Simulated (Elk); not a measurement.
# Fixed-spin-moment curve of VRu, part 2 of 2

Aim: the energy of VRu as a function of its total spin moment.

Elk 11.2.3 (patched build); PBEsol; all-electron APW+lo, Dirac cores, scalar-relativistic bands.

So far. Step 2 (Unconstrained state): After 55 cycles the seed has died away: no moment is left.

### 3. Moment fixed at 0 μB

Holding the total moment away from its free value maps the energy around and beyond the minimum.

A uniform field is adjusted until the total moment meets the target; the run goes on from the state before.

The input, elk.in:

```
tasks
  1

xctype
  22

rgkmax
  7.0

nempty
  12

swidth
  0.005

reducebf
  0.5

epsengy
  1e-05

maxscl
  120

lmaxi
  2

spinpol
  .true.

fsmtype
  1

momfix
  0.000000 0.000000 0.000000

taufsm
  0.02

sppath
  './'

avec
  5.56335371090 0.00000000000 0.00000000000
  0.00000000000 5.56335371090 0.00000000000
  0.00000000000 0.00000000000 5.90728386558

atoms
  2
  'V.in'
  1
  0.5000000000 0.5000000000 0.5000000000   0.000000 0.000000 -0.000075
  'Ru.in'
  1
  0.0000000000 0.0000000000 0.0000000000   0.000000 0.000000 -0.000075

ngridk
  8 8 8
```

Started as:

```sh
$ OMP_NUM_THREADS=2 elk
```

Numbers of over 12 decimals in the logs are rounded to 6 here.

What it wrote:

```text
┌─────────────────────────┐
│ Elk code version 11.2.3 │
└─────────────────────────┘

All units are atomic (Hartree, Bohr, etc.)

┌──────────────────────────────────────────┐
│ Ground-state run resuming from STATE.OUT │
└──────────────────────────────────────────┘

Lattice vectors :
   5.563353711       0.000000000       0.000000000
   0.000000000       5.563353711       0.000000000
   0.000000000       0.000000000       5.907283866

Species : 1 (V)
 muffin-tin radius :    2.337261094
 atomic positions (lattice), magnetic fields (Cartesian) :
  1 :   0.00000000  0.00000000  0.00000000    0.00000000  0.00000000  0.00000000

Species : 2 (Ru)
 muffin-tin radius :    2.532032852
 atomic positions (lattice), magnetic fields (Cartesian) :
  1 :   0.50000000  0.50000000  0.50000000    0.00000000  0.00000000  0.00000000

Total number of atoms per unit cell :    2
Total muffin-tin volume :    121.4804024
 ratio of muffin-tin to unit cell volume :   0.6644235781

Spin treatment :
 spin-polarised
 global magnetic field (Cartesian) :    0.000000000       0.000000000       0.000000000
 collinear magnetisation in z-direction
 fixed spin moment (FSM) calculation, type :    1
  fixing total moment to (Cartesian) :
     0.000000000       0.000000000       0.000000000

Number of Bravais lattice symmetries :   16
Number of crystal symmetries         :   16
Crystal has inversion symmetry
Real symmetric eigensolver will be used

k-point grid :      8     8     8
k-point offset :    0.000000000       0.000000000       0.000000000
k-point set is reduced with full crystal symmetry group
Total number of k-points :       75

Muffin-tin radius times maximum |G+k| :    7.000000000
 using average radius
Maximum |G+k| for APW functions       :    2.875160168
Maximum (1/2)|G+k|²                   :    4.133272997
Maximum |G| for potential and density :    12.00000000
Constant for pseudocharge density :    8
 order of it for each species :   15  15
 order of it for pair densities of each species (exact exchange by exxq0 0: 15) :    9  11
Radial integration step length :    1

G-vector grid sizes :     24    24    24
Number of G-vectors :     5355

Maximum angular momentum used for
 APW functions            :    8
 outer part of muffin-tin :    6

Number of empty states         :     24
Total number of valence states :     78
Total number of core states    :     38

Third-order local-orbitals added for an l without core states : T
Total number of local-orbitals :     36

Exchange-correlation functional :     22     0     0
 PBEsol, Phys. Rev. Lett. 100, 136406 (2008)
 gradient requirement :    1
 generalised gradient approximation (GGA)

Smearing type :    3
 Fermi-Dirac
Smearing width :   0.5000000000E-02
Effective electronic temperature (K) :    1578.875124

Mixing type :    1
 Adaptive linear mixing

Potential read in from STATE.OUT

┌──────────────────────────────┐
│ Self-consistent loop started │
└──────────────────────────────┘

[... earlier loops left out ...]

┌─────────────────┐
│ Loop number : 3 │
└─────────────────┘

Energies :
 Fermi                       :     0.410730
 sum of occupied eigenvalues :     -3250.4449621578
 electron kinetic            :      5670.2778117013
 core electron kinetic       :      5455.7154492809
 Coulomb                     :     -10972.248069989
 Coulomb potential           :     -8689.7948717939
 nuclear-nuclear             :     -758.95172282702
 electron-nuclear            :     -11763.080032889
 Hartree                     :      1549.7836857268
 Madelung                    :     -6627.3506340918
 xc potential                :     -230.92790206513
 xc effective B-field        :    -0.29694984246563E-10
 external B-field            :      0.000000
 exchange                    :     -172.11242861842
 correlation                 :     -3.818474
 electron entropic           :    -0.65445612995901E-02
 total energy                :     -5477.9077055268
 (external B-field energy excluded from total)

Density of states at Fermi energy :    80.47841937
 (states/Hartree/unit cell)

Estimated indirect band gap :   0.4140313974E-03
 from k-point 47 to k-point 67
Estimated direct band gap   :   0.9241497771E-02
 at k-point 33

Charges :
 core                        :    38.00000000
 valence                     :    29.00000000
 interstitial                :    2.518297796
 muffin-tins (core leakage)
  species : 1 (V)
   atom 1                    :    21.54375320     ( -0.2205502554E-06)
  species : 2 (Ru)
   atom 1                    :    42.93794900     ( -0.2664994483E-06)
 total in muffin-tins        :    64.48170220
 total calculated charge     :    67.00022742
 total charge                :    67.00000000
 error                       :   0.2274154727E-03

Moments :
 interstitial                :   0.2933713007E-05
 muffin-tins
  species : 1 (V)
   atom 1                    :   0.3183500965E-04
  species : 2 (Ru)
   atom 1                    :  -0.2459153333E-04
 total in muffin-tins        :   0.7243476324E-05
 total moment                :   0.1017718933E-04

FSM global effective field   :   0.5434773495E-06

┌──────────────────────────────┐
│ Self-consistent loop stopped │
└──────────────────────────────┘

Wrote STATE.OUT
```

Elapsed: 20 s, on 2 threads of Arm Neoverse V2, shared host; peak memory 0.15 GiB.

This step gave:

```yaml
magnetization: 0 μB
```

Its energy is that of the free run within the threshold.

### 4. Moment fixed at 0.15 μB

elk.in, as its differences from that of step 3:

```diff
@@ -34,3 +34,3 @@
 momfix
-  0.000000 0.000000 0.000000
+  0.000000 0.000000 0.150000
```

Started as:

```sh
$ OMP_NUM_THREADS=2 elk
```

What it wrote:

```text
┌─────────────────────────┐
│ Elk code version 11.2.3 │
└─────────────────────────┘

All units are atomic (Hartree, Bohr, etc.)

┌──────────────────────────────────────────┐
│ Ground-state run resuming from STATE.OUT │
└──────────────────────────────────────────┘

Lattice vectors :
   5.563353711       0.000000000       0.000000000
   0.000000000       5.563353711       0.000000000
   0.000000000       0.000000000       5.907283866

Species : 1 (V)
 muffin-tin radius :    2.337261094
[...]
total in muffin-tins        :    64.48188838
 total calculated charge     :    67.00022672
 total charge                :    67.00000000
 error                       :   0.2267175674E-03

Moments :
 interstitial                :   0.1216238592E-01
 muffin-tins
  species : 1 (V)
   atom 1                    :   0.1284710228
  species : 2 (Ru)
   atom 1                    :   0.9380506217E-02
 total in muffin-tins        :   0.1378515290
 total moment                :   0.1500139149

FSM global effective field   :  -0.3732698548E-03

┌──────────────────────────────┐
│ Self-consistent loop stopped │
└──────────────────────────────┘

Wrote STATE.OUT

[key lines of the parts left out:]
total energy                :     -5477.9076783685
```

Run time: 2.7 min. Hardware: 2 threads; peak memory 0.15 GiB; 5.4 min of CPU time.

This step gave:

| Property | Result |
| --- | --- |
| magnetization | 0.1500 μB |

It lies 0.739 meV a cell above the free run.

### 5. Moment fixed at 1.2 μB

elk.in, as its differences from that of step 4:

```diff
@@ -34,3 +34,3 @@
 momfix
-  0.000000 0.000000 0.150000
+  0.000000 0.000000 1.200000
```

Started as:

```sh
$ OMP_NUM_THREADS=2 elk
```

What it wrote:

```text
┌─────────────────────────┐
│ Elk code version 11.2.3 │
└─────────────────────────┘

All units are atomic (Hartree, Bohr, etc.)

┌──────────────────────────────────────────┐
│ Ground-state run resuming from STATE.OUT │
└──────────────────────────────────────────┘

Lattice vectors :
   5.563353711       0.000000000       0.000000000
   0.000000000       5.563353711       0.000000000
   0.000000000       0.000000000       5.907283866

Species : 1 (V)
 muffin-tin radius :    2.337261094
[...]
total in muffin-tins        :    64.50118400
 total calculated charge     :    67.00021961
 total charge                :    67.00000000
 error                       :   0.2196088932E-03

Moments :
 interstitial                :   0.1202285560
 muffin-tins
  species : 1 (V)
   atom 1                    :   0.9573240473
  species : 2 (Ru)
   atom 1                    :   0.1224472982
 total in muffin-tins        :    1.079771345
 total moment                :    1.199999901

FSM global effective field   :  -0.1317509771E-01

┌──────────────────────────────┐
│ Self-consistent loop stopped │
└──────────────────────────────┘

Wrote STATE.OUT

[key lines of the parts left out:]
total energy                :     -5477.9032711029
```

It took 3.8 min on 2 threads; peak memory 0.15 GiB; 7.5 min of CPU time.

This step gave:

| Quantity | Value |
| --- | --- |
| magnetization | 1.2 μB |

It lies 121 meV a cell above the free run.

### 6. E(M)

In all 9 moments were held (0, 0.15, 0.3, 0.45, 0.6, 0.75, 0.9, 1.05, 1.2 μB), each run going on from a saved state. The curve holds those that converged and the free run; sizes are given without sign.

The energy over the lowest by total spin moment:

```
total spin moment (μB a cell)  energy over the lowest (meV a cell)
                        0.000                                    0
                        0.150                                0.739
                        0.300                                 2.81
                        0.450                                 7.78
                        0.600                                 15.3
                        0.750                                 27.9
                        0.900                                 46.5
                        1.050                                 76.0
                        1.200                                  121
```

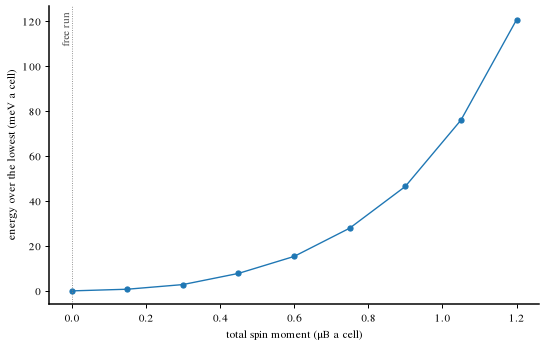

Energy over the lowest, plotted against total spin moment.

The slope dE/dM read from the holding field by total spin moment:

```csv
total spin moment (μB a cell),slope dE/dM read from the holding field (meV/μB)
0.000,-0.0148
0.150,10.2
0.300,22.4
0.450,38.9
0.600,62.7
0.750,98.4
0.900,154
1.050,240
1.200,359
```

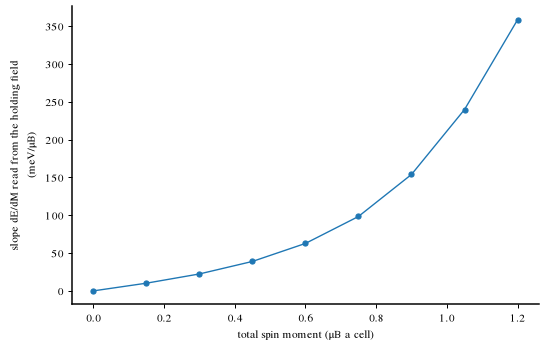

Slope dE/dM read from the holding field against total spin moment.

### 7. Outcome

| Property | Result |
| --- | --- |
| lowest point | zero moment |
| E/M² at 0.30 μB | 31 meV/μB² |

What this shows: The minimum lies at zero moment: the crystal stays non-magnetic, and the energy has risen by 121 meV at 1.2 μB. No other minimum shows on the points computed. Only the total moment is held, so opposed site moments can hide at small totals; the field's energy is not in the curve.

[Logs and program files are shortened in this print: banners, set-up blocks, solver, clock and traceback lines can be left out without a mark of their own.]

[Logs are printed without paths, hosts, clocks, repeated set-up lines and the standing remarks that a program may print on its own settings, such as how far it seeks lower states.]

[Hosts, paths, dates, database ids (printed as entryN), source tags and the programs' standing remarks are cut or masked in the printed files.]

[Where a cell is said to come from a database of computed structures, the database is the Materials Project.]
